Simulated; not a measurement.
# Single-point calculation, with input and output: CH₃SSi (charge −1)

System: CH₃SSi, charge −1.
Method: RKS B3LYP-D4/def2-TZVPPD.

The geometry is a minimum found at another level. The geometry comes from this level: PBE0-D4/def2-TZVPD.

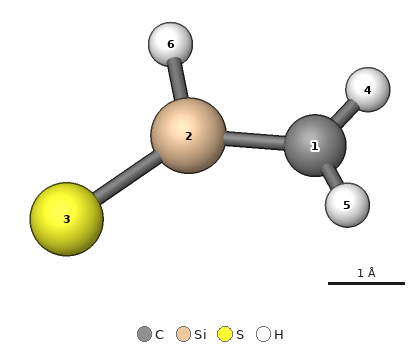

*The input geometry (ball-and-stick view, seen at a tilt; atoms are numbered from 1 in the order of the input).*

Bond lengths as drawn: C–H 1.09 Å, C–Si 1.72 Å, H–Si 1.50 Å and S–Si 2.01 Å.

### Input
```yaml
crystal:
  periodic: [false, false, false]
  atoms:
    - {symbol: C, position_ang: [-0.594974, -0.019646, -0.787154]}
    - {symbol: Si, position_ang: [0.444021, 0.015590, 0.588926]}
    - {symbol: S, position_ang: [2.082415, -1.032810, 1.105767]}
    - {symbol: H, position_ang: [-1.439252, 0.664028, -0.839012]}
    - {symbol: H, position_ang: [-0.472301, -0.688929, -1.633039]}
    - {symbol: H, position_ang: [-0.019919, 1.061768, 1.564512]}
basis:
  gaussian: {orbitals: "def2-TZVPPD.json"}
total_charge: -1
hamiltonian: {xc: {name: B3LYP}, dispersion: d4}
```

Run on 2 threads of Arm Neoverse V2, 95 GiB of memory available, shared host.

Command:
```bash
dft run in.yaml --threads 2 --pin off --events-out ev --progress --plain --max-ram 4352MiB
```

### Log
```
Functional definition: B3LYP
  name "B3LYP"
  cite "Stephens, Devlin, Chabalowski & Frisch, J. Phys. Chem. 98, 11623 (1994) doi:10.1021/j100096a001"
  cite "Becke, Phys. Rev. A 38, 3098 (1988) doi:10.1103/PhysRevA.38.3098"
  cite "Lee, Yang & Parr, Phys. Rev. B 37, 785 (1988) doi:10.1103/PhysRevB.37.785"
  cite "Vosko, Wilk & Nusair, Can. J. Phys. 58, 1200 (1980) doi:10.1139/p80-159"
  parameter a0 = 0.2
  parameter ax = 0.72
  parameter ac = 0.81
  exchange = (1 - a0 - ax)*slater_x + ax*b88_x + a0*exact_x
  correlation = (1 - ac)*vwn_rpa_c + ac*lyp_c
1010 factors; their error is unknown
mean field evaluation 1: about -19797.4166 eV, gradient 4.5e1 eV
mean field evaluation 2: about -19783.4788 eV, gradient 7.5e1 eV
mean field evaluation 4: about -19802.3482 eV, gradient 7.0e0 eV
mean field evaluation 8: about -19802.5027 eV, gradient 3.3e-1 eV
mean field evaluation 16: about -19802.5029 eV, gradient 2.8e-5 eV
mean field -19802.50289049 eV, -727.7285586069 hartree, gradient 2.8e-5 eV, S^2 0.000000; 0 other end points of the search recorded, 0 dependent functions left out
reference -19802.50314703 eV, -727.7285680348 hartree; 20, 20 occupied and 167, 167 virtual orbitals, 1010 factors
Total energy: -19802.76121941 eV, -727.7380520196 hartree
```

### Key numbers

| quantity | value |
| --- | --- |
| outcome | converged |
| total energy | −19802.7612 eV |
| mean-field energy | −19802.5031 eV |
| dispersion energy | −0.2581 eV |
| SCF solution under orbital rotations | stable |
| wall time | 2.8 s (CPU time 5.4 s) |
| peak memory | 0.39 GiB |
